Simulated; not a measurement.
## Single-point calculation, with input and output: SiC

The run: single-point calculation of SiC (4 atoms in the cell). Method and program: DFT PBE+D3(BJ), scalar-relativistic, plane waves, PAW, PAW set soft_1, no spin polarisation.

The structure derives from an entry of the Crystallography Open Database. Figures and captions count atoms from 1; the log counts them from 0 in places.

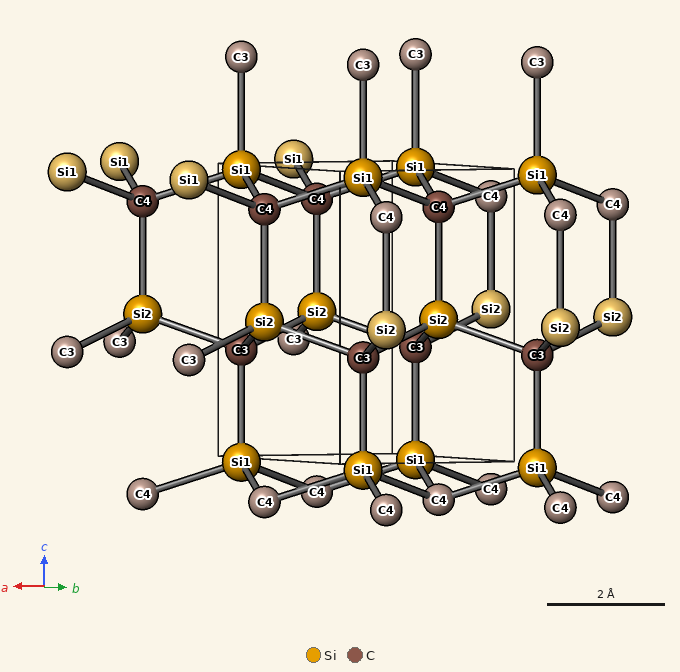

Figure 1. The structure (ball-and-stick view of the cell of the calculation, repeated 2 × 2 × 1, seen at an oblique angle; neighbours outside the cell are drawn fainter; atoms are numbered from 1 in the order of the input). An atom can appear more than once, as a periodic image.

Input file
```yaml
crystal:
  lattice:
    - [3.0759982064, 0.0, 0.0]
    - [-1.5379991032, 2.6638925888, 0.0]
    - [0.0, 0.0, 5.048]
  atoms:
    - { symbol: Si, position: [0.3333333333, 0.6666666667, 0.0] }
    - { symbol: Si, position: [0.6666666667, 0.3333333333, 0.5] }
    - { symbol: C, position: [0.3333333333, 0.6666666667, 0.385] }
    - { symbol: C, position: [0.6666666667, 0.3333333333, 0.885] }
basis:
  ecutwfc: 420
kpoints:
  mp_grid: { grid: [6, 6, 4] }
hamiltonian:
  xc: pbe
  pseudopotentials: { kind: paw, paw: { folder: soft_1 } }
  dispersion: d3bj
scf:
  occupations: { method: gaussian, width: 0.1 }
output:
  forces: true
  stress: true
  eigenvalues: true
```

Run as:
```bash
dft run input.yaml --threads 4 --pin off --max-ram 12288MiB --backend cpu --events-out ev --progress --plain --runs-dir out
```

The program's output
```
Engine: dft, x86_64-unknown-linux-gnu
Pseudopotentials: kind: paw
Pseudopotential: Si, paw, valence charge 4, recommended cutoff 420 eV (normal), [file]
Pseudopotential: C, paw, valence charge 4, recommended cutoff 420 eV (normal), [file]
Functional definition: PBE
  parameter kappa = 0.804
  parameter beta = 0.06672455060314922
  exchange = pbe_x(kappa = kappa, mu = beta*pi^2/3)
  correlation = pbe_c(beta = beta)
Crystal: 4 atoms, lattice volume = 41.364 Å³
Basis set: ecut = 420 eV, 785 PW (Γ), exchange–correlation on 48×48×72 points (8 copies of the dense FFT grid, shifted against one another)
Bands: 12, of which v1, the nominal top of the filled ones, is band 8 counted from 1 (7 counted from 0)
Symmetry: 12 space group operations
Space group: P63mc (ITA 186), of the structure as read, at distance tolerance 3.5e-5 Å
k-points: 21 of 144 (time reversal used)
Non-local potential: Si, projectors of the file, l = 0: 2, l = 1: 2, l = 2: 1
Non-local potential: C, projectors of the file, l = 0: 2, l = 1: 2, l = 2: 1
PAW form: soft (Blöchl's): semilocal exchange-correlation on the pseudo side does not see the compensation charge
PAW one-centre angular grid: Si, 110 points (default); XC on 64 Gauss nodes
PAW one-centre angular grid: C, 110 points (default); XC on 64 Gauss nodes
Initial density: superposition of atomic densities (chi_scale 0.1, normalization cell, long waves kept (reshape's long-wave potential 0.00 eV rms))
Initial wavefunctions: pseudopotential atomic-orbital guess
Functional: x = pbe(κ = 0.804, μ = 0.2195149727645171), c = pbe(β = 0.06672455060314922)
SCF iter   1: F=—  HF=-1778.504889 eV  |F-HF|=—  |Δ(HF+E_count)|=         —  Δρ=1.39e-1  dr2=9.77e0  ethr=3.10e-3  ⟨swp⟩=5.2  Hψ=1695  notcnv=0
preconditioner: auto → none  [insulator: Δε(μ)=4.354 eV  Ē_g=12.775 eV  σ=0.100 eV  W_gap=1.00  n_scr=2 (ndim 8)  ℏωp=23.1 eV  f_vac=0.000  D(μ)=0.00/eV (n_scr^D=0)  ε∞_Penn≈4.3]
SCF iter   2: F=—  HF=-1775.615678 eV  |F-HF|=—  |Δ(HF+E_count)|=    2.89e0  Δρ=4.91e-2  dr2=6.08e-1  ethr=3.10e-3  ⟨swp⟩=4.0  Hψ=826  notcnv=0
SCF iter   3: F=—  HF=-1775.468856 eV  |F-HF|=—  |Δ(HF+E_count)|=   1.47e-1  Δρ=1.97e-2  dr2=8.25e-2  ethr=3.10e-3  ⟨swp⟩=2.4  Hψ=547  notcnv=0
SCF iter   4: F=—  HF=-1775.464954 eV  |F-HF|=—  |Δ(HF+E_count)|=   3.90e-3  Δρ=1.53e-3  dr2=7.91e-4  ethr=5.16e-4  ⟨swp⟩=1.8  Hψ=283  notcnv=0
SCF iter   5: F=—  HF=-1775.465187 eV  |F-HF|=—  |Δ(HF+E_count)|=   2.33e-4  Δρ=2.71e-4  dr2=1.17e-5  ethr=4.95e-6  ⟨swp⟩=2.5  Hψ=426  notcnv=0
SCF iter   6: F=—  HF=-1775.465158 eV  |F-HF|=—  |Δ(HF+E_count)|=   2.92e-5  Δρ=9.45e-5  dr2=2.35e-6  ethr=7.34e-8  ⟨swp⟩=2.0  Hψ=420  notcnv=0
SCF iter   7: F=—  HF=-1775.465157 eV  |F-HF|=—  |Δ(HF+E_count)|=   7.37e-7  Δρ=2.77e-5  dr2=1.78e-7  ethr=1.47e-8  ⟨swp⟩=2.6  Hψ=422  notcnv=0
SCF iter   8: F=-1775.465157 eV  HF=-1775.465157 eV  |F-HF|=3.39e-11  |Δ(HF+E_count)|=   5.01e-8  Δρ=1.44e-6  dr2=4.80e-10  ethr=6.25e-10  ⟨swp⟩=5.0  Hψ=993  notcnv=0
SCF 1 converged in 8 iterations: F = -1775.465157 eV  dr2 = 4.80e-10
  greatest PAW one-centre occupation: 0.647 electrons in one spin orbital (limit 2), on the C atom at site 3 (counted from 0), in its partial waves of l = 0
SCF converged after 8 iterations
Free energy (F): -1775.465157 eV
Harris-Foulkes:  -1775.465157 eV  (|F-HF|=3.39e-11)
Internal energy: -1775.465157 eV  (E = F + TS)
E sigma→0 (E₀):  -1775.465157 eV
Fermi energy:    10.948340 eV
--- Per-component energies (eV) ---
  E_band       = 57.507128
  E_kinetic    = 267.084678
  E_local      = -193.103699  (includes V_loc(G=0)·N_el)
  E_nonlocal   = 90.282661
  E_hartree    = 64.783037
  E_xc         = -211.456551
  E_vxc        = -217.547677  (∫ρ·V_xc dr)
  E_paw        = -1223.280988  (= ΣΔE_a)
  E_vpaw       = -18.775063  (= ΣTr[D̂ρ^β])
  E_aug_tail   = 0.000106  (compensation charges beyond the density's cutoff)
  E_ewald      = -568.571100
  E_disp       = -1.203302  (pairwise vdW)
  E_smearing   = -0.000000  (= −TS)
  E_closure    = -0.000000  (closes the sum)
  Σ components = -1775.465157   (vs F -1775.465157, Δ=0.00e0)
--- Forces (eV/Å), atoms counted from 1 ---
  atom   1  Si     0.00000000     0.00000000     0.74522193
  atom   2  Si     0.00000000    -0.00000000     0.74522193
  atom   3  C     -0.00000000     0.00000000    -0.74521420
  atom   4  C      0.00000000    -0.00000000    -0.74521420
  max |Σ_I F_I| component: 1.54e-5 eV/Å
--- Stress (GPa, compression-positive) ---
        0.654152      -0.000000      -0.000000
       -0.000000       0.654152       0.000000
       -0.000000       0.000000      -4.286006
  P = ⅓ Tr σ = -0.9926 GPa (-9.926 kbar)
--- Band table (eV; the first three rows and the last of 21) ---
  k-point 0: bands = ["-5.9425", "-2.4395", "1.0888", "8.2301", "8.2301", "9.5119", "9.5119", "9.7880", "14.4024", "15.7912", "16.2902", "16.2902"]
  k-point 1: bands = ["-5.6395", "-3.4189", "2.5692", "8.2162", "8.3945", "8.3945", "9.2974", "9.2974", "14.6824", "16.4091", "16.4091", "16.6256"]
  k-point 2: bands = ["-4.7548", "-4.7548", "5.3301", "5.3301", "8.8210", "8.8210", "8.8210", "8.8210", "15.4873", "15.4873", "16.9540", "16.9540"]
  k-point 20: bands = ["-1.1302", "-1.1302", "1.8457", "1.8457", "3.9274", "3.9274", "8.0349", "8.0349", "14.5993", "14.5993", "15.7535", "15.7535"]
```

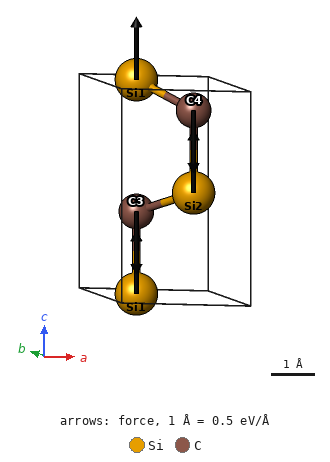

Figure 2. Forces on the atoms as black arrows (ball-and-stick view of the cell of the calculation, seen slightly off an axis; atoms are numbered from 1 in the order of the input). The largest act on Si1, Si2 (0.75 eV/Å); C3, C4 (0.75 eV/Å). The geometry is not a stationary point of this energy.

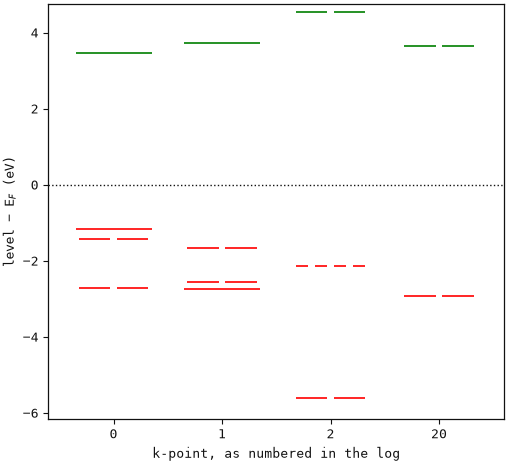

Figure 3. Kohn–Sham levels near the Fermi level (dotted) at the few k-points that the log prints; levels within 0.02 eV of each other stand side by side. Among these points the highest filled and lowest empty levels are 4.61 eV apart; the gap on the full mesh, 2.32 eV, has an edge at a point that isn't printed.

Summary

| quantity | value |
| --- | --- |
| outcome | converged |
| space group (tolerance 0.01 Å) | P6₃mc (186) |
| electrons treated | 16 |
| free energy | −1775.4652 eV |
| Fermi energy | 10.948 eV |
| gap on the k-point mesh | 2.32 eV |
| pressure | −0.99 GPa |
| largest force (length of the vector) | 0.745 eV/Å |
| hardware | 4 threads of Intel Xeon (Granite Rapids), 32 GiB of memory available, shared host |
| peak memory | 0.34 GiB |
